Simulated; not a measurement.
# Zirconium: reflectivity from infrared to ultraviolet

Zirconium (Zr) in the hexagonal space group P6₃/mmc, a = 3.232 Å and c = 5.147 Å. The run used LDA, for independent particles, on a mesh of 12 × 12 × 7 k-points. The carriers enter as a Drude term with a damping of 0.10 eV, which is set by hand. The field points across the optic axis.

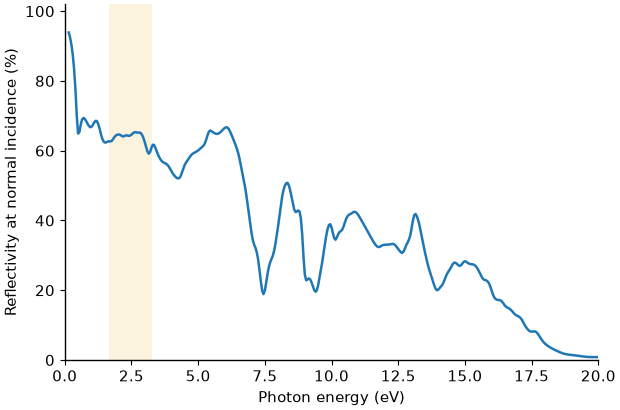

At 0.5 eV the metal reflects 65 % of the light. Within the visible range (shaded) the value runs between 59 and 65 %. Reflectivity falls under one half at 6.8 eV. The carriers alone would have a plasma energy of 4.0 eV; transitions between bands shape the curve as well.

Local fields are left out.

Values given without a source come from calculations.

Measured cost: 26 s on 4 threads of Arm Neoverse V1, shared host (SCF and optical response, LDA, Zr, 2 atoms, k-mesh 10×10×6, cutoff 420 eV, dense mesh 12×12×7).
